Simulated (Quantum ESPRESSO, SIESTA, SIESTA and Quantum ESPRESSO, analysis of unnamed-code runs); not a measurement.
# Levels of V_Sr in SrCl2 (Fm-3m), rung by rung (SIESTA and Quantum ESPRESSO)

We place the charge-transition levels of V_Sr in SrCl2 (Fm-3m) with atom-centred orbitals, then repeat the energies at other levels of method to see what holds. Model: a cell of 54 host atoms with 1 Sr taken out.

Calculated with SIESTA and Quantum ESPRESSO; SIESTA numerical-orbital DFT, PBEsol, DZP basis, PseudoDojo 0.4.1 potentials converted to PSML; charged supercells in a uniform background, point-charge correction with alignment at far sites.

## 1. The starting structure

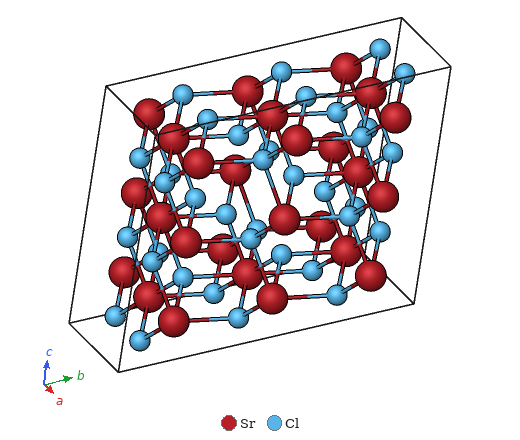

The cell as given, slightly off an axis (strontium red, chlorine blue). Some periodic images of atoms are drawn too.

The cell holds 53 atoms: 17 Sr and 36 Cl. Its edges and angles: a = 9.867 Å, b = 14.801 Å, c = 14.801 Å, α = 60.0°, β = 60.0°, γ = 60.0°. It derives from SrCl2 (space group Fm-3m). Nearest the centre at fractional (0.500, 0.333, 0.667): Cl14 at 3.02 Å, Cl42 at 3.02 Å, Cl32 at 3.02 Å, Cl8 at 3.02 Å, Cl36 at 3.02 Å, Cl18 at 3.02 Å, Cl5 at 3.02 Å, Cl44 at 3.02 Å.

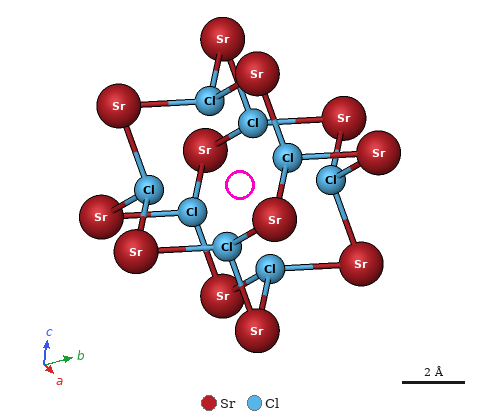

The atoms within 5 Å of the centre. A ring marks the centre wherever it is empty.

Structure file:

```
CELL_PARAMETERS angstrom
0.00010 6.97718 6.97718
10.46577 0.00014 10.46577
10.46577 10.46577 0.00014
ATOMIC_POSITIONS crystal
Sr 0.00000 0.00000 0.00000
Cl 0.37500 0.25000 0.25000
Cl 0.12500 0.08333 0.08333
Sr 0.00000 0.00000 0.33333
Cl 0.37500 0.25000 0.58333
Cl 0.12500 0.08333 0.41667
Sr 0.00000 0.00000 0.66667
Cl 0.37500 0.25000 0.91667
Cl 0.12500 0.08333 0.75000
Sr 0.00000 0.33333 0.00000
Cl 0.37500 0.58333 0.25000
Cl 0.12500 0.41667 0.08333
Sr 0.00000 0.33333 0.33333
Cl 0.37500 0.58333 0.58333
Cl 0.12500 0.41667 0.41667
Sr 0.00000 0.33333 0.66667
Cl 0.37500 0.58333 0.91667
Cl 0.12500 0.41667 0.75000
Sr 0.00000 0.66667 0.00000
Cl 0.37500 0.91667 0.25000
Cl 0.12500 0.75000 0.08333
Sr 0.00000 0.66667 0.33333
Cl 0.37500 0.91667 0.58333
Cl 0.12500 0.75000 0.41667
Sr 0.00000 0.66667 0.66667
Cl 0.37500 0.91667 0.91667
Cl 0.12500 0.75000 0.75000
Sr 0.50000 0.00000 0.00000
Cl 0.87500 0.25000 0.25000
Cl 0.62500 0.08333 0.08333
Sr 0.50000 0.00000 0.33333
Cl 0.87500 0.25000 0.58333
Cl 0.62500 0.08333 0.41667
Sr 0.50000 0.00000 0.66667
Cl 0.87500 0.25000 0.91667
Cl 0.62500 0.08333 0.75000
Sr 0.50000 0.33333 0.00000
Cl 0.87500 0.58333 0.25000
Cl 0.62500 0.41667 0.08333
Sr 0.50000 0.33333 0.33333
Cl 0.87500 0.58333 0.58333
Cl 0.62500 0.41667 0.41667
Cl 0.87500 0.58333 0.91667
Cl 0.62500 0.41667 0.75000
Sr 0.50000 0.66667 0.00000
Cl 0.87500 0.91667 0.25000
Cl 0.62500 0.75000 0.08333
Sr 0.50000 0.66667 0.33333
Cl 0.87500 0.91667 0.58333
Cl 0.62500 0.75000 0.41667
Sr 0.50000 0.66667 0.66667
Cl 0.87500 0.91667 0.91667
Cl 0.62500 0.75000 0.75000
```

Screening for the image-charge correction: ε∞ = 3.02, ε0 = 7.83, from a response run on this crystal (DFPT, PBEsol, Quantum ESPRESSO) at that run's own cell.

The cell's shortest repeat is 9.9 Å.

The primitive cell was relaxed at this level beforehand, to 84.91 Å³.

The defect-free supercell was relaxed beforehand, from displaced atoms: they ended at most 0.01 Å from the sites they started about, so the symmetric structure holds.

## 2. Band edges

Levels are counted from the valence top, which comes from the unit cell, dense mesh; the energy of the host comes from the defect-free supercell at the defects' own k-points, so that the host's part of the sampling error cancels.

host.fdf reads:

```
SystemName                      SrCl2
SystemLabel                     host
NumberOfSpecies                 2
NumberOfAtoms                   3
%block ChemicalSpeciesLabel
  1   38 Sr
  2   17 Cl
%endblock ChemicalSpeciesLabel
LatticeConstant                 1.0 Ang
%block LatticeVectors
     0.000048000     3.488589000     3.488589000
     3.488589000     0.000048000     3.488589000
     3.488589000     3.488589000     0.000048000
%endblock LatticeVectors
AtomicCoordinatesFormat         Fractional
%block AtomicCoordinatesAndAtomicSpecies
     0.000000000     0.000000000     0.000000000  1
     0.750000358     0.750000358     0.750000358  2
     0.249999642     0.249999642     0.249999642  2
%endblock AtomicCoordinatesAndAtomicSpecies
%block kgrid.MonkhorstPack
    8   0   0  0.00
    0   8   0  0.00
    0   0   8  0.00
%endblock kgrid.MonkhorstPack
XC.Functional                   GGA
XC.Authors                      PBEsol
PAO.BasisSize                   DZP
PAO.EnergyShift                 0.005 Ry
Mesh.Cutoff                     300 Ry
OccupationFunction              FD
ElectronicTemperature           0.01 eV
MaxSCFIterations                150
SCF.MustConverge                true
SCF.Mixer.Method                Pulay
SCF.Mixer.Weight                0.2
SCF.Mixer.History               10
SCF.DM.Tolerance                1.0e-4
SCF.H.Tolerance                 1.0e-3 eV
WriteForces                     true
Charge.Mulliken                 end
```

Started as:

```
$ OMP_NUM_THREADS=1 siesta host.fdf > host.out
```

Output:

```text
Version         : 5.4.2

                           ***********************
                           *  WELCOME TO SIESTA  *
                           ***********************

[...]
reinit: Reading from file host.fdf

reinit: -----------------------------------------------------------------------
reinit: System Name: SrCl2
reinit: -----------------------------------------------------------------------
reinit: System Label: host
reinit: -----------------------------------------------------------------------

initatom: Reading input for the pseudopotentials and atomic orbitals ----------
Species number:   1 Atomic number:   38 Label: Sr
Species number:   2 Atomic number:   17 Label: Cl

[... pseudopotential checks and orbital generation ...]

prinput: Basis input

PAO.BasisType split

%block ChemicalSpeciesLabel
    1   38 Sr                      # Species index, atomic number, species label
    2   17 Cl                      # Species index, atomic number, species label
%endblock ChemicalSpeciesLabel

%block PAO.Basis                 # Define Basis set
# WARNING: This information might be incomplete!
[...]
(Free)E + p*V (eV/cell)    -1826.6195
Target enthalpy (eV/cell)    -1826.6134
[...]
siesta: Final energy (eV):
siesta:  Band Struct. =    -401.958004
siesta:       Kinetic =     553.302262
siesta:       Hartree =     313.678036
siesta:         Exch. =    -430.834814
siesta:         Corr. =     -38.722602
siesta:   Exch.-corr. =    -469.557416
siesta:  Ion-electron =   -1199.000150
siesta:       Ion-ion =   -1025.036139
siesta:         Total =   -1826.613407
siesta:         Fermi =      -3.149620
[...]
siesta: Stress tensor (static) (eV/Ang**3):
siesta:     0.000072   -0.000003   -0.000003
siesta:    -0.000003    0.000072   -0.000003
siesta:    -0.000003   -0.000003    0.000072
[...]
siesta: Cell volume =         84.912270 Ang**3
[...]
siesta: Pressure (static):
siesta:                Solid            Molecule  Units
siesta:          -0.00000078         -0.00000080  Ry/Bohr**3
siesta:          -0.00007182         -0.00007339  eV/Ang**3
siesta:          -0.11506904         -0.11757839  kBar
[...]
mulliken: Qtot =       24.000

Mulliken Atomic Populations:
Atom #   charge [q] valence [e]  Species
     1     0.988251    9.011749  Sr
     2    -0.494126    7.494126  Cl
     3    -0.494126    7.494126  Cl
 Total    -0.000000

Job completed
```

It took 10 s on 1 MPI rank of Arm Neoverse V1, shared host; peak memory 0.21 GiB.

The gap at this level is 5.00 eV.

Test of the sampling: at one point at (¼, ¼, ¼) the host's energy lies under 1 meV an atom below its value on the primitive cell's dense mesh, close enough for the relaxations.

(Continued in part 2 of 6.)

[Logs are printed without paths, hosts, clocks, repeated set-up lines and the standing remarks that a program may print on its own settings, such as how far it seeks lower states.]

[Hosts, paths, dates, database ids (printed as entryN), source tags and the programs' standing remarks are cut or masked in the printed files.]

[For some hosts the program warned that the k-mesh of the response run may be too coarse for force constants and the static dielectric constant; such warnings are not shown here.]

[Charge tables in the logs are Mulliken or Hirshfeld populations, whose sizes and signs can differ; where basis functions stand at a vacancy, SIESTA counts their charge against the missing atom's valence.]

[In relaxation paths of CP2K, step 0 can be the structure after the first move, since the trajectory file begins there, and the last row can be the final structure solved once more.]

[This study's Quantum ESPRESSO runs used version 7.5.]
